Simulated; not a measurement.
## Single-point calculation, with input and output: CuGe48 (charge +1) (part 1 of 2)

The run: single-point calculation of CuGe48 (defect cell, 49 atoms in the cell, total charge +1). Method and program: DFT PBE, scalar-relativistic, plane waves, PAW, spin-polarised.

The structure derives from a Materials Project entry.

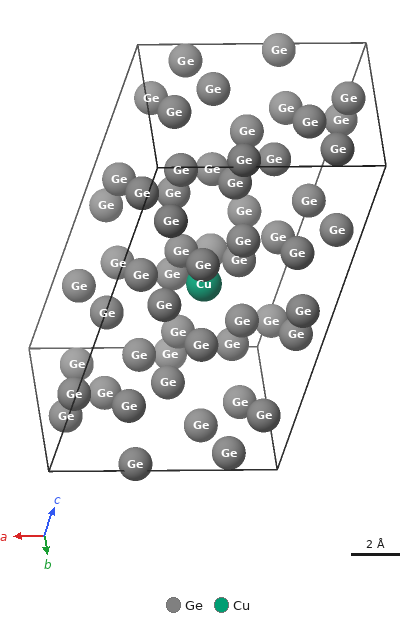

Fig. 1: The input geometry (spheres-only view of the cell of the calculation, seen at an oblique angle). An atom can appear more than once, as a periodic image.

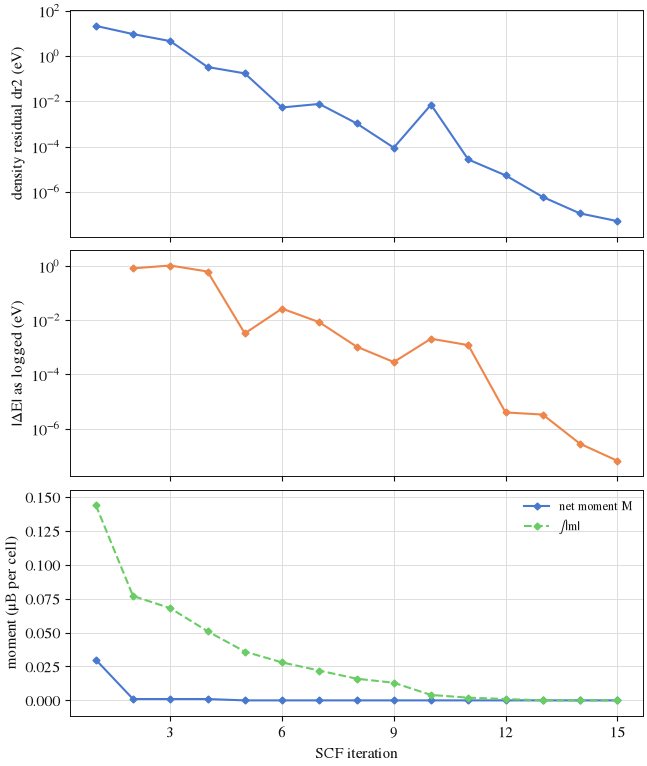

Fig. 2: Convergence of the self-consistent field: density residual dr2, size of the energy change and magnetic moment against the SCF iteration. The residual comes down, with one marked jump up, by a factor of about 80, at step 10. The net moment stays at 0.0 μB per cell, and ∫|m| falls to zero.

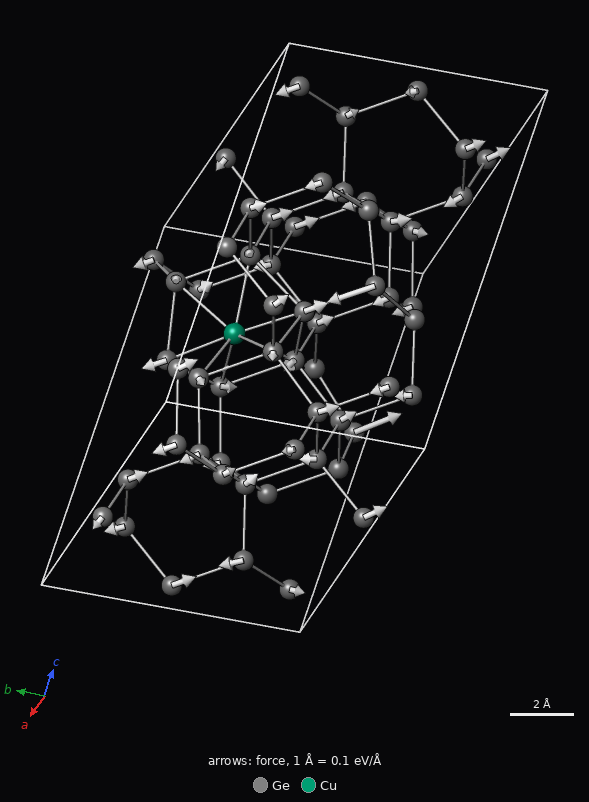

Fig. 3: Forces on the atoms as white arrows (ball-and-stick view of the cell of the calculation, seen at an oblique angle). The largest act on Ge8, Ge32 (0.17 eV/Å); Ge1, Ge2, Ge7, Ge25, Ge26, Ge31 (0.09 eV/Å); Ge4, Ge11, Ge12, Ge16, Ge28, Ge35 and 2 more (0.08 eV/Å); Ge3, Ge24, Ge27, Ge47 (0.07 eV/Å), among others. Atoms are counted from 1 in the order of the input and aren't labelled in the picture. The geometry is not a stationary point of this energy.

The input that produced these results follows, with the program's output.

### Input
```yaml
crystal:
  lattice:
    - [-5.996379, 3.462011, 6.599378]
    - [5.996379, -3.462011, 6.599378]
    - [5.996379, 10.386033, -6.599378]
  atoms:
    - { symbol: Ge, position: [0.6998141843, 0.3624356516, -0.0007939058] }
    - { symbol: Ge, position: [0.2004075881, 0.8630223654, 0.0005819428] }
    - { symbol: Ge, position: [0.0354621117, 0.197872548, 0.1654871241] }
    - { symbol: Ge, position: [0.5308686521, 0.6923332716, 0.1658062295] }
    - { symbol: Ge, position: [0.3649993652, 0.0303221279, 0.332116436] }
    - { symbol: Ge, position: [0.8639772983, 0.5308122106, 0.3325572453] }
    - { symbol: Ge, position: [0.7223677288, 0.88590305, 0.5002541795], spin: 0.2 }
    - { symbol: Ge, position: [0.1774909414, 0.3433887438, 0.5000451875] }
    - { symbol: Ge, position: [0.0313743944, 0.6980688638, 0.6672709205] }
    - { symbol: Ge, position: [0.5327870418, 0.1982750257, 0.6678351638] }
    - { symbol: Ge, position: [0.369948288, 0.5325527571, 0.8346784272] }
    - { symbol: Ge, position: [0.8651245633, 0.0267187637, 0.8344713204] }
    - { symbol: Ge, position: [0.115794571, 0.4465444938, -0.000721088] }
    - { symbol: Ge, position: [0.6166386073, 0.9474947021, 0.0010649995] }
    - { symbol: Ge, position: [0.450182668, 0.2784113273, 0.1652147717] }
    - { symbol: Ge, position: [0.9486068703, 0.7802322844, 0.1659623813] }
    - { symbol: Ge, position: [0.7780131177, 0.1136457029, 0.3275025807] }
    - { symbol: Ge, position: [0.2799673921, 0.6100395061, 0.3345720523] }
    - { symbol: Ge, position: [0.1210623278, 0.9434648381, 0.4999688499] }
    - { symbol: Ge, position: [0.6100382625, 0.4468508345, 0.4999613468], spin: 0.2 }
    - { symbol: Ge, position: [0.445514403, 0.7758454037, 0.6658062998] }
    - { symbol: Ge, position: [0.9506203536, 0.2861440771, 0.6726372252] }
    - { symbol: Ge, position: [0.7848348845, 0.6131683366, 0.8346192448] }
    - { symbol: Ge, position: [0.282537472, 0.1143616393, 0.8340288634] }
    - { symbol: Ge, position: [0.3865794603, 0.0491652176, -0.0007945536] }
    - { symbol: Ge, position: [0.8873762357, 0.5499523631, 0.0005937803] }
    - { symbol: Ge, position: [0.7174442397, 0.8797866861, 0.1654970933] }
    - { symbol: Ge, position: [0.2232776206, 0.3847289797, 0.1658098226] }
    - { symbol: Ge, position: [0.0516430166, 0.7169505069, 0.3321677357] }
    - { symbol: Ge, position: [0.5515372264, 0.2183730521, 0.332536548] }
    - { symbol: Ge, position: [0.3640827301, 0.527760231, 0.5002813528], spin: 0.2 }
    - { symbol: Ge, position: [0.9065094329, 0.0722871654, 0.5000333076] }
    - { symbol: Ge, position: [0.7189935077, 0.3857128795, 0.6673025702] }
    - { symbol: Ge, position: [0.2193511447, 0.8848177383, 0.6677864209] }
    - { symbol: Ge, position: [0.0519259438, 0.2144743271, 0.8346709394] }
    - { symbol: Ge, position: [0.5575470317, 0.7191253891, 0.8344754049] }
    - { symbol: Ge, position: [0.8033209447, 0.1342225478, 0.0010514056] }
    - { symbol: Ge, position: [0.3024967975, 0.6332903732, -0.0007112499] }
    - { symbol: Ge, position: [0.1354772077, 0.967159225, 0.1659378768] }
    - { symbol: Ge, position: [0.6366248924, 0.4648560509, 0.1652403782] }
    - { symbol: Ge, position: [0.4743487948, 0.8044385521, 0.3345776267] }
    - { symbol: Ge, position: [0.9636310958, 0.2992656795, 0.3275067903] }
    - { symbol: Ge, position: [0.8028527205, 0.6395693848, 0.4999555364], spin: 0.2 }
    - { symbol: Ge, position: [0.306437961, 0.1288352919, 0.4999658875] }
    - { symbol: Ge, position: [0.1362330273, 0.4717726778, 0.6726475452] }
    - { symbol: Ge, position: [0.6397830913, 0.9701160916, 0.6657707938] }
    - { symbol: Ge, position: [0.4694234306, 0.3013011374, 0.8340508546] }
    - { symbol: Ge, position: [0.97124149, 0.7995725625, 0.8345838053] }
    - { symbol: Cu, position: [0.5340906468, 0.7158976567, 0.5001897882], spin: 0.2 }
magnetization:
  spin_polarized: true
total_charge: 1
basis:
  ecutwfc: 420
  fft_grid_basis: typed
kpoints:
  mp_grid: { grid: [2, 2, 2] }
hamiltonian:
  xc: pbe
  pseudopotentials: { kind: paw }
scf:
  occupations: { method: gaussian, width: 0.05 }
output:
  forces: true
  stress: false
  eigenvalues: true
  bader: true
  write_density: true
  volumetric_format: npy
  populations: true
```

Launched with:
```bash
dft run input.yaml --threads 8 --pin off --max-ram 16384MiB --backend cpu --events-out ev --progress --plain --runs-dir out
```

### Log
```
Engine: dft, x86_64-unknown-linux-gnu
Pseudopotentials: kind: paw
Pseudopotential: Ge, paw, valence charge 14, recommended cutoff 420 eV (normal), Ge.paw
Pseudopotential: Cu, paw, valence charge 19, recommended cutoff 420 eV (normal), Cu.paw
Functional definition: PBE
  parameter kappa = 0.804
  parameter beta = 0.06672455060314922
  exchange = pbe_x(kappa = kappa, mu = beta*pi^2/3)
  correlation = pbe_c(beta = beta)
Crystal: 49 atoms, lattice volume = 1096.000 Å³
Basis set: ecut = 420 eV, 21365 PW (Γ), exchange–correlation on 128×128×192 points (8 copies of the dense FFT grid, shifted against one another)
Bands: 415, of which v1, the nominal top of the filled ones, is band 345 counted from 1 (344 counted from 0)
Symmetry: 1 space group operations
Space group: P1 (ITA 1), of the structure as read, at distance tolerance 1.0e-4 Å
Magnetic group: BNS 1.1 (UNI 1), of the structure as read, at distance tolerance 1.0e-4 Å
k-points: 8
Non-local potential: Ge, projectors of the file, l = 0: 2, l = 1: 2, l = 2: 3, l = 3: 1
Non-local potential: Cu, projectors of the file, l = 0: 3, l = 1: 2, l = 2: 3, l = 3: 1
PAW form: soft (Blöchl's): semilocal exchange-correlation on the pseudo side does not see the compensation charge
PAW one-centre angular grid: Ge, 590 points (default); XC on 64 Gauss nodes
PAW one-centre angular grid: Cu, 590 points (default); XC on 64 Gauss nodes
Initial density: superposition of atomic densities (chi_scale 0.1, normalization cell)
Starting moments: Σ|m| = 1 μB on 5 of 49 sites
Initial wavefunctions: pseudopotential atomic-orbital guess
Functional: x = pbe(κ = 0.804, μ = 0.2195149727645171), c = pbe(β = 0.06672455060314922)
iter 1 solved again at ethr=3.06e-3 eV; its pass at ethr=3.10e-3 eV (dr2=2.11e1 eV) is discarded
SCF iter   1: F=—  HF=-212792.474383 eV  |F-HF|=—  |Δ(HF+E_count)|=         —  Δρ=2.57e-2 (↑2.57e-2 ↓2.36e-2)  dr2=2.13e1  dr2_m=3.57e-1  M=0.030 μB ∫|m|=0.144 μB  β_m=0.30  ethr=3.06e-3  ⟨swp⟩=1.4  Hψ=29968  notcnv=0
preconditioner: auto → Resta (q_TF=auto, 2.526 Å⁻¹)  ε∞=2.7  [insulator: Δε(μ)=0.066 eV  Ē_g=22.291 eV  σ=0.050 eV  W_gap=0.65  n_scr=300 (ndim 8)  ℏωp=29.3 eV  f_vac=0.008  D(μ)=2.87/eV (n_scr^D=2)  ε∞_Penn≈2.7]
spin=Collinear: Resta preconditioning applied to the charge; magnetization (m = ρ↑ − ρ↓) channel mixes plain (no charge-response kernel on spin).
SCF iter   2: F=—  HF=-212791.649238 eV  |F-HF|=—  |Δ(HF+E_count)|=   8.25e-1  Δρ=1.79e-2 (↑1.51e-2 ↓1.79e-2)  dr2=9.22e0  dr2_m=2.01e-1  M=0.001 μB ∫|m|=0.077 μB  β_m=0.30  ethr=3.06e-3  ⟨swp⟩=3.5  Hψ=13729  notcnv=0
SCF iter   3: F=—  HF=-212790.601013 eV  |F-HF|=—  |Δ(HF+E_count)|=    1.05e0  Δρ=1.14e-2 (↑1.14e-2 ↓1.09e-2)  dr2=4.52e0  dr2_m=9.77e-2  M=0.001 μB ∫|m|=0.068 μB  β_m=0.30  ethr=1.34e-3  ⟨swp⟩=2.0  Hψ=13270  notcnv=0  defer=946
SCF iter   4: F=—  HF=-212789.971021 eV  |F-HF|=—  |Δ(HF+E_count)|=   6.30e-1  Δρ=4.46e-3 (↑4.46e-3 ↓2.86e-3)  dr2=3.25e-1  dr2_m=5.00e-2  M=0.001 μB ∫|m|=0.051 μB  β_m=0.30  ethr=6.56e-4  ⟨swp⟩=2.0  Hψ=7864  notcnv=0  defer=1019
SCF iter   5: F=—  HF=-212789.967740 eV  |F-HF|=—  |Δ(HF+E_count)|=   3.28e-3  Δρ=3.26e-3 (↑2.06e-3 ↓3.26e-3)  dr2=1.70e-1  dr2_m=2.60e-2  M=0.000 μB ∫|m|=0.036 μB  β_m=0.30  ethr=4.71e-5  ⟨swp⟩=2.1  Hψ=11241  notcnv=0  defer=1020
SCF iter   6: F=—  HF=-212789.994695 eV  |F-HF|=—  |Δ(HF+E_count)|=   2.70e-2  Δρ=1.19e-3 (↑1.17e-3 ↓1.19e-3)  dr2=5.32e-3  dr2_m=1.31e-2  M=0.000 μB ∫|m|=0.028 μB  β_m=0.30  ethr=2.46e-5  ⟨swp⟩=2.0  Hψ=8672  notcnv=0  defer=1018
SCF iter   7: F=—  HF=-212790.003196 eV  |F-HF|=—  |Δ(HF+E_count)|=   8.50e-3  Δρ=1.15e-3 (↑1.15e-3 ↓6.87e-4)  dr2=7.62e-3  dr2_m=6.71e-3  M=0.000 μB ∫|m|=0.022 μB  β_m=0.30  ethr=7.71e-7  ⟨swp⟩=2.0  Hψ=11142  notcnv=0  defer=1018
SCF iter   8: F=—  HF=-212790.004263 eV  |F-HF|=—  |Δ(HF+E_count)|=   1.07e-3  Δρ=6.92e-4 (↑6.92e-4 ↓5.17e-4)  dr2=1.06e-3  dr2_m=3.45e-3  M=0.000 μB ∫|m|=0.016 μB  β_m=0.30  ethr=7.71e-7  ⟨swp⟩=2.0  Hψ=11139  notcnv=0  defer=1018
Mixer restart at iter 8: flushing history
spin-set hold released at iteration 8 (site moments contracting): the magnetisation degrees of freedom join the quasi-Newton model from the next iteration; the mixer history was flushed
SCF iter   9: F=—  HF=-212790.004550 eV  |F-HF|=—  |Δ(HF+E_count)|=   2.88e-4  Δρ=4.31e-4 (↑4.31e-4 ↓4.17e-4)  dr2=8.93e-5  dr2_m=1.78e-3  M=0.000 μB ∫|m|=0.013 μB  β_m=0.60  ethr=1.53e-7  ⟨swp⟩=2.0  Hψ=11140  notcnv=0  defer=1018
SCF iter  10: F=—  HF=-212790.006642 eV  |F-HF|=—  |Δ(HF+E_count)|=   2.09e-3  Δρ=5.30e-4 (↑5.30e-4 ↓4.07e-4)  dr2=7.05e-3  dr2_m=6.83e-5  M=0.000 μB ∫|m|=0.004 μB  β_m=0.60  ethr=1.29e-8  ⟨swp⟩=3.0  Hψ=12129  notcnv=0  defer=1018
SCF iter  11: F=—  HF=-212790.005435 eV  |F-HF|=—  |Δ(HF+E_count)|=   1.21e-3  Δρ=4.42e-5 (↑1.66e-5 ↓4.42e-5)  dr2=2.69e-5  dr2_m=3.09e-6  M=-0.000 μB ∫|m|=0.002 μB  β_m=0.68  ethr=1.29e-8  ⟨swp⟩=3.0  Hψ=12512  notcnv=0  defer=1018
SCF iter  12: F=—  HF=-212790.005439 eV  |F-HF|=—  |Δ(HF+E_count)|=   3.98e-6  Δρ=1.42e-5 (↑5.63e-6 ↓1.42e-5)  dr2=5.36e-6  dr2_m=5.54e-7  M=0.000 μB ∫|m|=0.001 μB  β_m=0.77  ethr=3.89e-9  ⟨swp⟩=2.0  Hψ=11646  notcnv=0  defer=1018
SCF iter  13: F=—  HF=-212790.005442 eV  |F-HF|=—  |Δ(HF+E_count)|=   3.32e-6  Δρ=3.27e-6 (↑2.14e-6 ↓3.27e-6)  dr2=5.97e-7  dr2_m=7.69e-9  M=0.000 μB ∫|m|=0.000 μB  β_m=0.72  ethr=7.77e-10  ⟨swp⟩=2.0  Hψ=11107  notcnv=0  defer=1018
SCF iter  14: F=—  HF=-212790.005443 eV  |F-HF|=—  |Δ(HF+E_count)|=   2.78e-7  Δρ=1.59e-6 (↑1.51e-6 ↓1.59e-6)  dr2=1.12e-7  dr2_m=2.22e-10  M=0.000 μB ∫|m|=0.000 μB  β_m=0.71  ethr=8.65e-11  ⟨swp⟩=2.0  Hψ=11146  notcnv=0  defer=1018
SCF iter  15: F=-212790.005443 eV  HF=-212790.005443 eV  |F-HF|=8.73e-11  |Δ(HF+E_count)|=   6.57e-8  Δρ=1.07e-6 (↑9.69e-7 ↓1.07e-6)  dr2=5.14e-8  dr2_m=8.64e-11  M=0.000 μB ∫|m|=0.000 μB  ethr=1.45e-11  ⟨swp⟩=8.7  Hψ=30236  notcnv=0
SCF 1 converged in 15 iterations: F = -212790.005443 eV  dr2 = 5.14e-8
  greatest PAW one-centre occupation: 1.000 electrons in one spin orbital (limit 2), on the Cu atom at site 48 (counted from 0), in its partial waves of l = 0
WARN: the starting moments were not kept: the SCF closed with an absolute magnetisation of 2.5e-5 μB, where they sum to 1 μB in size (5 sites). That is at most 0.1 of that sum. Measured as dr2_m measures the in/out step, that magnetisation stands 8.7e-12 eV from none, at or under the dr2_threshold of 1.0e-7 eV: it is no larger than a step whose dr2_m would equal this threshold. The system may hold no moment; this SCF shows only that its start led to no more than that. To try another start: raise the starting moments (crystal.atoms[].spin, magnetization.per_species, magnetization.initial_magnetization, or on a non-collinear deck that types none of these the spinor_matrix: blocks that start its atoms; where the total moment is fixed, keep their sum and leave initial_magnetization as it is; typed ones take the place of any that the run laid by itself, positive ones on a crystal's lanthanoids without a Hubbard term where scf.initial_density.shell_occupations: [] is typed) or, if the notice of its spin-set hold's release reads "site moments contracting" or "site moments show no strong build", lengthen the hold (scf.mixing.spin_hold: { on: { confirm: 4 } }). Each may lead to a state that holds a moment. A second SCF, from the converged charge density, with the starting moments and any scf.initial_density.shell_occupations laid on it anew, would have followed, and was not run: the deck does not ask for one (magnetization.retry_lost_moments is false, the default). To let it run, set magnetization.retry_lost_moments: true and run the deck again, where that key's refused combinations let it; where memory then withholds it, that run's warning says so.
SCF converged after 15 iterations
Magnetization: 0.0000 μB (345.0000 up, 345.0000 down)
Absolute magnetization: 0.0000 μB (∫|ρ↑−ρ↓|, with the PAW one-centre terms)
Spin contamination: 0.0000 ħ² per cell (⟨S²⟩ above its minimum at these occupations)
Per-site moments (μB) at R_I (Å): [(-6.317363109043389e-10, 1.008175627164861), (-8.728066360043154e-10, 1.0082388211800484), (-6.917975620667341e-8, 1.0085762347804028), (1.316589765537374e-7, 1.0072968057350522), (1.424248641935231e-7, 1.0059706519652984), (-1.653889682817814e-7, 1.0073207777428952), (7.317684653728993e-7, 0.9765523027137748), (8.288020595345781e-8, 1.0083399483170605), (-1.6446529064982775e-7, 1.0072138093936098), (1.4278104223212653e-7, 1.0058618423773977), (-6.925975681229892e-8, 1.0082224564922195), (1.3210136815834398e-7, 1.0073612174936573), (6.9494097096979265e-9, 1.0082304155700048), (8.568340996081883e-9, 1.008181568500398), (1.3978311455631444e-8, 1.007292527655867), (-3.585448123114723e-8, 1.009796360739989), (1.0414615581878438e-7, 1.007270806694853), (-3.111553010050894e-7, 1.0108796662718174), (7.219569572108735e-8, 1.0059263098094133), (5.361717196385659e-10, 1.0135087071702353), (-3.0883442978689225e-7, 1.0107286577859869), (1.0420585526012955e-7, 1.0072331831189225), (1.3569975090405853e-8, 1.007352427187423), (-3.6157605317581856e-8, 1.0097626518974911), (-4.006129510431142e-10, 1.008181568500398), (-7.519236342482942e-10, 1.0082304155700048), (-6.904479403720815e-8, 1.0085787737534089), (1.3175065286024527e-7, 1.007292527655867), (1.427893493481966e-7, 1.0060208114982725), (-1.6403516491524148e-7, 1.007270806694853), (7.317896064267856e-7, 0.9765819074190798), (8.337717817106466e-8, 1.0081605569739114), (-1.6417864928360352e-7, 1.0072331831189225), (1.439720515475214e-7, 1.0059263098094133), (-6.859046499415157e-8, 1.0082249816563202), (1.3256774659517848e-7, 1.007352427187423), (7.099898483307513e-9, 1.008175627164861), (8.166105142548057e-9, 1.0082388211800484), (-3.6477644850257836e-8, 1.0098324331104231), (1.5088243146341906e-8, 1.0072968057350522), (-3.1081685741588053e-7, 1.0108646316340095), (1.0502514295663331e-7, 1.0073207777428952), (-4.0670797390104456e-10, 1.0134661478520777), (7.459902202685014e-8, 1.0058618423773977), (1.0379931052644036e-7, 1.0072138093936098), (-3.08715278386334e-7, 1.0107218799780306), (-3.617717310658963e-8, 1.0097377671418108), (1.3988146581267404e-8, 1.0073612174936573), (-7.814648445840663e-8, 0.9765523027137748)]
Free energy (F): -212790.005443 eV
Harris-Foulkes:  -212790.005443 eV  (|F-HF|=8.73e-11)
Internal energy: -212790.004915 eV  (E = F + TS)
E sigma→0 (E₀):  -212790.005179 eV
Entropy (-TS):   -0.000528 eV (-0.011 meV/atom)
Fermi energy:    8.765824 eV
--- Per-component energies (eV) ---
  E_band       = -7626.079916
  E_kinetic    = 5645.201597
  E_local      = -125239.504606  (includes V_loc(G=0)·N_el)
  E_nonlocal   = 20481.707309
  E_hartree    = 55086.183549
  E_xc         = -3710.378642
  E_vxc        = -3208.457327  (∫ρ·V_xc dr)
  E_paw        = -98619.078151  (= ΣΔE_a)
  E_vpaw       = -15477.428042  (= ΣTr[D̂ρ^β])
  E_aug_tail   = 0.017115  (compensation charges beyond the density's cutoff)
  E_ewald      = -66434.153085
  E_smearing   = -0.000528  (= −TS)
  E_closure    = -0.000000  (closes the sum)
  E_deformation_potential = 14.277836  (in the stress; not in F)
  Σ components = -212790.005443   (vs F -212790.005443, Δ=0.00e0)
```

Cost: the run behind this (49 atoms in its input) took 4 min (wall time) on 8 threads of AMD EPYC 7R13 (Zen 3), with a peak memory of 12 GiB. The host was shared, so the time is rough. The program was a development build.
